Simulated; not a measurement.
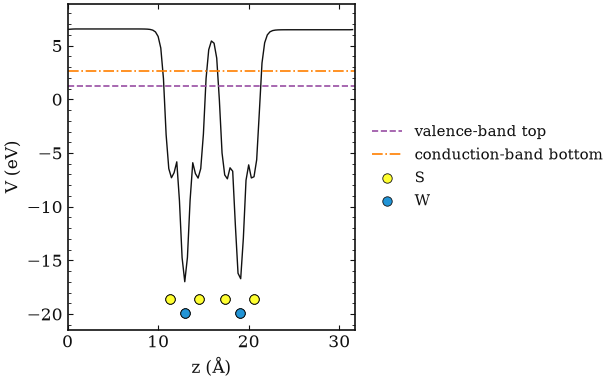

Plane-averaged electrostatic potential energy of an electron across the slab; circles at the bottom mark the heights of the atoms.

Structure: WS₂ (slab), 18 atoms in the cell.

Computed with an electronic-structure code: DFT PBE+D3(BJ), scalar-relativistic, plane waves, PAW, no spin polarisation, 9×9×1 k mesh, Gaussian smearing of 0.1 eV.

### What are the ionisation potential and the electron affinity of the slab?

From the vacuum level at the right face the ionisation potential is 5.20 eV and the electron affinity 3.82 eV; at the left face they are 5.28 and 3.90 eV. The slab's gap, their difference before rounding, is 1.38 eV.

### Do the two faces differ, and what does that say about the slab's dipole?

The vacuum levels differ by 0.07 eV, so the slab carries a dipole along its normal.

### How thick are slab and vacuum?

The outermost atoms are 9.2 Å apart, which leaves 22.5 Å of vacuum in a cell 31.8 Å high.

Spin-orbit coupling is left out, which matters for W.

Timing: a run of the PBE+D3(BJ) single point behind this (18 atoms in its input) took 76 s on 8 threads of Arm Neoverse V2, with a peak memory of 4.4 GiB. The host was shared, and the program was a development build.
